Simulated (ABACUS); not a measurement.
Geometry relaxation, with input and output: PbS (part 1 of 2)

- system: PbS (Fm-3m, 2 atoms in the cell)
- method: Kohn-Sham DFT of a periodic cell, SCAN, SG15 ONCV 1.2 PBE, no spin polarisation (ABACUS 3.10.1)

The structure derives from an entry of the Crystallography Open Database.

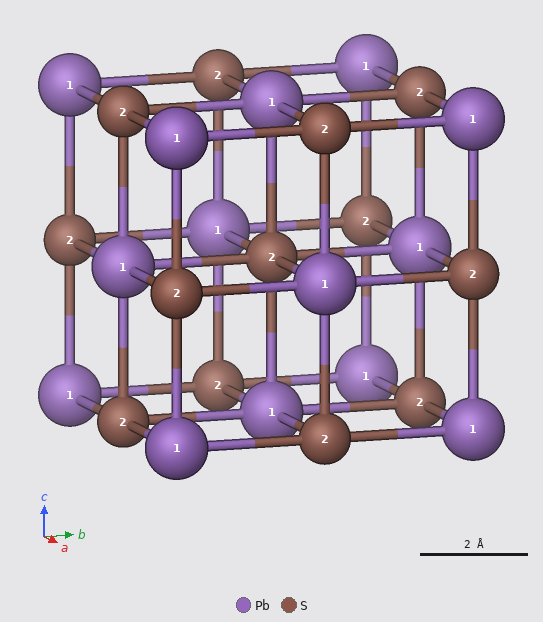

**Figure 1.** The input geometry (ball-and-stick view of the cell 4 times as large as that of the calculation, set on its symmetry axes, seen slightly off an axis; atoms are numbered from 1 in the order of the input). Near neighbours in the crystal (not all of them lie inside the picture): Pb has 6 S at 2.97 Å; S has 6 Pb at 2.97 Å.

**Input file**
```
INPUT_PARAMETERS
suffix              PbS
calculation         cell-relax
basis_type          lcao
pseudo_dir          ./
orbital_dir         ./
symmetry            1
dft_functional      scan
ecutwfc             100
pseudo_rcut         10
nspin               1
nbands              14
ks_solver           genelpa
smearing_method     fd
smearing_sigma      0.00367493
scf_thr             1e-07
scf_nmax            100
mixing_type         broyden
mixing_beta         0.7
cal_force           1
cal_stress          1
mixing_tau          1
out_mul             1
relax_nmax          60
force_thr_ev        0.005
relax_method        cg
out_stru            1
stress_thr          1
```

**File STRU**
```
ATOMIC_SPECIES
Pb 207.2000 Pb_ONCV_PBE-1.2.upf
S 32.0600 S_ONCV_PBE-1.2.upf

NUMERICAL_ORBITAL
Pb_confined-atom_8au_2s2p2d.orb
S_confined-atom_7au_2s2p1d.orb

LATTICE_CONSTANT
1.8897261246

LATTICE_VECTORS
0.0000000000 2.9657500000 2.9657500000
2.9657500000 0.0000000000 2.9657500000
2.9657500000 2.9657500000 0.0000000000

ATOMIC_POSITIONS
Direct

Pb
0.0
1
0.0000000000 0.0000000000 0.0000000000 1 1 1

S
0.0
1
0.5000000000 0.5000000000 0.5000000000 1 1 1
```

**File KPT**
```
K_POINTS
0
Gamma
6 6 6 0 0 0
```

Launch command:
```bash
OMP_NUM_THREADS=1 mpirun -np 4 abacus > log
```

**Output**
```
ABACUS v3.10.1

               Atomic-orbital Based Ab-initio Computation at UStc

 ------------------------------------------------------------------------------------

 READING GENERAL INFORMATION
                           global_out_dir = OUT.PbS/
                           global_in_card = INPUT
                               pseudo_dir = ./
                              orbital_dir = ./
                                    DSIZE = 4
                                    GSIZE = 1

 READING UNITCELL INFORMATION
                                    ntype = 2
                  lattice constant (Bohr) = 1.88973
              lattice constant (Angstrom) = 1

 READING ATOM TYPE 1
                               atom label = Pb
                      L=0, number of zeta = 2
                      L=1, number of zeta = 2
                      L=2, number of zeta = 2
             number of atom for this type = 1

 READING ATOM TYPE 2
                               atom label = S
                      L=0, number of zeta = 2
                      L=1, number of zeta = 2
                      L=2, number of zeta = 1
             number of atom for this type = 1

                        TOTAL ATOM NUMBER = 2
DIRECT COORDINATES
    atom                   x                   y                   z     mag                  vx                  vy                  vz
taud_Pb1            0.0000000000        0.0000000000        0.0000000000  0.0000        0.0000000000        0.0000000000        0.0000000000
taud_S1            0.5000000000        0.5000000000        0.5000000000  0.0000        0.0000000000        0.0000000000        0.0000000000

                          Volume (Bohr^3) = 352.071
                             Volume (A^3) = 52.1715

 Lattice vectors: (Cartesian coordinate: in unit of a_0)
                   +0            +2.96575            +2.96575
             +2.96575                  +0            +2.96575
             +2.96575            +2.96575                  +0
 Reciprocal vectors: (Cartesian coordinate: in unit of 2 pi/a_0)
            -0.168591           +0.168591           +0.168591
            +0.168591           -0.168591           +0.168591
            +0.168591           +0.168591           -0.168591
 The esolver type has been set to : ksdft_lcao

                PAO radial cut off (Bohr) = 10

 Read in pseudopotential file is Pb_ONCV_PBE-1.2.upf
                     pseudopotential type = NC
          exchange-correlation functional = PBE
                 nonlocal core correction = 0
                        valence electrons = 14
                                     lmax = 3
                           number of zeta = 0
                     number of projectors = 8
                           L of projector = 0
                           L of projector = 0
                           L of projector = 1
                           L of projector = 1
                           L of projector = 2
                           L of projector = 2
                           L of projector = 3
                           L of projector = 3
 XC functional updated to : scan
          exchange-correlation functional = SCAN
                PAO radial cut off (Bohr) = 10

 Read in pseudopotential file is S_ONCV_PBE-1.2.upf
                     pseudopotential type = NC
          exchange-correlation functional = PBE
                 nonlocal core correction = 0
                        valence electrons = 6
                                     lmax = 1
                           number of zeta = 0
                     number of projectors = 4
                           L of projector = 0
                           L of projector = 0
                           L of projector = 1
                           L of projector = 1
 XC functional updated to : scan
          exchange-correlation functional = SCAN
     initial pseudo atomic orbital number = 0

 SETUP THE ELECTRONS NUMBER
            electron number of element Pb = 14
      total electron number of element Pb = 14
             electron number of element S = 6
       total electron number of element S = 6
            AUTOSET number of electrons:  = 20
                           occupied bands = 10
                                   NLOCAL = 31
                                   NBANDS = 14
                                   NBANDS = 14
                                   NLOCAL = 31

%%%%%%%%%%%%%%%%%%%%%%%%%%%%%%%%%%%%%%%%%%%%%%%%%%%%%%%%%%%%%%%%%%%%%%%%%%%%%%%%%%%%%%%%%%%%%%%%%%%%%%%%%%
 Warning: the number of valence electrons in pseudopotential > 4 for Pb: [Xe] 4f14 5d10 6s2 6p2
 Pseudopotentials with additional electrons can yield (more) accurate outcomes, but may be less efficient.
 If you're confident that your chosen pseudopotential is appropriate, you can safely ignore this warning.
%%%%%%%%%%%%%%%%%%%%%%%%%%%%%%%%%%%%%%%%%%%%%%%%%%%%%%%%%%%%%%%%%%%%%%%%%%%%%%%%%%%%%%%%%%%%%%%%%%%%%%%%%%

 SETUP THE PLANE WAVE BASIS
 energy cutoff for charge/potential (unit:Ry) = 400
            fft grid for charge/potential = [ 54, 54, 54 ]
                        fft grid division = [ 2, 2, 2 ]
        big fft grid for charge/potential = [ 27, 27, 27 ]
                                     nbxx = 5103
                                     nrxx = 40824

 SETUP PLANE WAVES FOR CHARGE/POTENTIAL
                    number of plane waves = 47591
                         number of sticks = 1735

 PARALLEL PW FOR CHARGE/POTENTIAL
     PROC   COLUMNS(POT)             PW
        1            434          11899
        2            434          11899
        3            434          11897
        4            433          11896
 --------------- sum -------------------
        4           1735          47591
                            number of |g| = 423
                                  max |g| = 36.1541
                                  min |g| = 0.0852692

----------- Double Check Mixing Parameters Begin ------------
mixing_type: broyden
mixing_beta: 0.7
mixing_gg0: 1
mixing_gg0_min: 0.1
mixing_ndim: 8
----------- Double Check Mixing Parameters End ------------

 LATTICE VECTORS: (CARTESIAN COORDINATE: IN UNIT OF A0)
                   +0            +2.96575            +2.96575
             +2.96575                  +0            +2.96575
             +2.96575            +2.96575                  +0
                       right hand lattice = 1
                                   NORM_A = 4.1942
                                   NORM_B = 4.1942
                                   NORM_C = 4.1942
                           ALPHA (DEGREE) = 60
                           BETA  (DEGREE) = 60
                           GAMMA (DEGREE) = 60

 The lattice vectors have been changed (STRU_SIMPLE.cif)

(for optimal symmetric configuration:)
                             BRAVAIS TYPE = 3
                     BRAVAIS LATTICE NAME = 03. Cubic F (face-centered)
                                    ibrav = 3
                                    IBRAV = 3
                                  BRAVAIS = FACE CENTERED CUBIC
                       LATTICE CONSTANT A = 5.9315
Original cell was already a primitive cell.
                        ROTATION MATRICES = 48
              PURE POINT GROUP OPERATIONS = 48
                   SPACE GROUP OPERATIONS = 48
                              POINT GROUP = O_h
               POINT GROUP IN SPACE GROUP = O_h

 SETUP K-POINTS
                                    nspin = 1
                   Input type of k points = Monkhorst-Pack(Gamma)
                                   nkstot = 216
                       right hand lattice = 1
(for reciprocal lattice: )
                             BRAVAIS TYPE = 2
                     BRAVAIS LATTICE NAME = 02. Cubic I (body-centered)
                                    ibrav = 2
                       right hand lattice = 1
(for k-lattice: )
                             BRAVAIS TYPE = 2
                     BRAVAIS LATTICE NAME = 02. Cubic I (body-centered)
                                    ibrav = 2
                       right hand lattice = 1
                        ROTATION MATRICES = 48
                               nkstot_ibz = 16
K-POINTS REDUCTION ACCORDING TO SYMMETRY
     IBZ    DIRECT_X    DIRECT_Y    DIRECT_Z  WEIGHT  ibz2bz
       1  0.00000000  0.00000000  0.00000000  0.0046       0
       2  0.16666667  0.16666667  0.16666667  0.0370       1
       3  0.33333333  0.33333333  0.33333333  0.0370       2
       4  0.50000000  0.50000000  0.50000000  0.0185       3
       5  0.16666667  0.16666667  0.00000000  0.0278       7
       6  0.33333333  0.33333333  0.16666667  0.1111       8
       7  0.50000000  0.50000000  0.33333333  0.1111       9
       8  0.50000000  0.33333333  0.33333333  0.1111      10
       9  0.33333333  0.16666667  0.16666667  0.0556      11
      10  0.33333333  0.33333333  0.00000000  0.0278      14
      11  0.50000000  0.50000000  0.16666667  0.1111      15
      12 -0.33333333  0.33333333  0.33333333  0.0556      16
      13  0.50000000  0.50000000  0.00000000  0.0139      21
      14  0.50000000  0.33333333  0.16666667  0.1111      51
      15  0.50000000  0.33333333 -0.33333333  0.1111      52
      16  0.50000000  0.33333333 -0.16666667  0.0556      58

                               nkstot now = 16
[... K-POINTS DIRECT COORDINATES: 16 rows ...]

           k-point number in this process = 16
       minimum distributed K point number = 16
[... stars of the k points ...]

[... K-POINTS CARTESIAN COORDINATES: 16 rows ...]

[... K-POINTS DIRECT COORDINATES: 16 rows ...]

 SETUP PLANE WAVES FOR WAVE FUNCTIONS
     energy cutoff for wavefunc (unit:Ry) = 100
              fft grid for wave functions = [ 54, 54, 54 ]
                    number of plane waves = 7391
                         number of sticks = 499

 PARALLEL PW FOR WAVE FUNCTIONS
     PROC   COLUMNS(POT)             PW
        1            125           1849
        2            125           1849
        3            124           1845
        4            125           1848
 --------------- sum -------------------
        4            499           7391

 SET NONLOCAL PSEUDOPOTENTIAL PROJECTORS
 SET NONLOCAL PSEUDOPOTENTIAL PROJECTORS
 max number of nonlocal projetors among all species is 8

 -------------------------------------------
 STEP OF RELAXATION : 1
 -------------------------------------------

 SETUP SEARCHING RADIUS FOR PROGRAM TO SEARCH ADJACENT ATOMS
                  longest orb rcut (Bohr) = 8
   longest nonlocal projector rcut (Bohr) = 3.68
                     search radius (Bohr) = 23.4
              searching radius is (Bohr)) = 23.4
         searching radius unit is (Bohr)) = 1.89
                         PeriodicBoundary = 1
                        Radius(unit:lat0) = 12.4
                                   glayer = [ 5, 5, 5 ]
                             glayer_minus = [ 4, 4, 4 ]

Find the coordinate range of the input atom(unit:lat0).
                                  min_tau = [ -23.7, -23.7, -23.7 ]
                                  max_tau = [ 26.7, 26.7, 26.7 ]
                                BoxNumber = [ 9, 9, 9 ]

 SETUP EXTENDED REAL SPACE GRID FOR GRID INTEGRATION
                          real space grid = [ 54, 54, 54 ]
                 big cell numbers in grid = [ 27, 27, 27 ]
             meshcell numbers in big cell = [ 2, 2, 2 ]
                        extended fft grid = [ 34, 34, 34 ]
                dimension of extened grid = [ 96, 96, 96 ]
                            UnitCellTotal = 125
              Atom number in sub-FFT-grid = 2
    Local orbitals number in sub-FFT-grid = 31
                                ParaV.nnr = 22212
                                 init_chg = atomic

 LCAO ALGORITHM --------------- ION=   1  ELEC=   1--------------------------------

 Density error is 0.0679833321314
----------------------------------------------------------
     Energy           Rydberg                 eV
----------------------------------------------------------
 E_KohnSham     -132.7463323049      -1806.1065079486
 E_Harris       -133.0861584890      -1810.7300803818
 E_Fermi        0.6595381847         8.9734773609
----------------------------------------------------------

 LCAO ALGORITHM --------------- ION=   1  ELEC=   2--------------------------------

 Density error is 0.0195060482352
----------------------------------------------------------
     Energy           Rydberg                 eV
----------------------------------------------------------
 E_KohnSham     -132.8478324567      -1807.4874883604
 E_Harris       -132.4719540419      -1802.3734001638
 E_Fermi        0.6878090288         9.3581219280
----------------------------------------------------------

 LCAO ALGORITHM --------------- ION=   1  ELEC=   3--------------------------------

 Density error is 0.00743555260229
----------------------------------------------------------
     Energy           Rydberg                 eV
----------------------------------------------------------
 E_KohnSham     -132.8533406589      -1807.5624312963
 E_Harris       -132.7843822541      -1806.6242040654
 E_Fermi        0.6825574953         9.2866711480
----------------------------------------------------------

 LCAO ALGORITHM --------------- ION=   1  ELEC=   4--------------------------------

 Density error is 0.00205818766023
----------------------------------------------------------
     Energy           Rydberg                 eV
----------------------------------------------------------
 E_KohnSham     -132.8535147169      -1807.5647994769
 E_Harris       -132.8735277107      -1807.8370902260
 E_Fermi        0.6866155212         9.3418834239
----------------------------------------------------------

 LCAO ALGORITHM --------------- ION=   1  ELEC=   5--------------------------------

 Density error is 0.000603193314732
----------------------------------------------------------
     Energy           Rydberg                 eV
----------------------------------------------------------
 E_KohnSham     -132.8535317262      -1807.5650308998
 E_Harris       -132.8595429261      -1807.6468174700
 E_Fermi        0.6873896297         9.3524157099
----------------------------------------------------------

 LCAO ALGORITHM --------------- ION=   1  ELEC=   6--------------------------------

 Density error is 0.000169415342766
----------------------------------------------------------
     Energy           Rydberg                 eV
----------------------------------------------------------
 E_KohnSham     -132.8535336193      -1807.5650566570
 E_Harris       -132.8542648691      -1807.5750058216
 E_Fermi        0.6868907753         9.3456284471
----------------------------------------------------------

 LCAO ALGORITHM --------------- ION=   1  ELEC=   7--------------------------------

 Density error is 2.44059493793e-05
----------------------------------------------------------
     Energy           Rydberg                 eV
----------------------------------------------------------
 E_KohnSham     -132.8535336737      -1807.5650573966
 E_Harris       -132.8540486294      -1807.5720637294
 E_Fermi        0.6869594738         9.3465631384
```
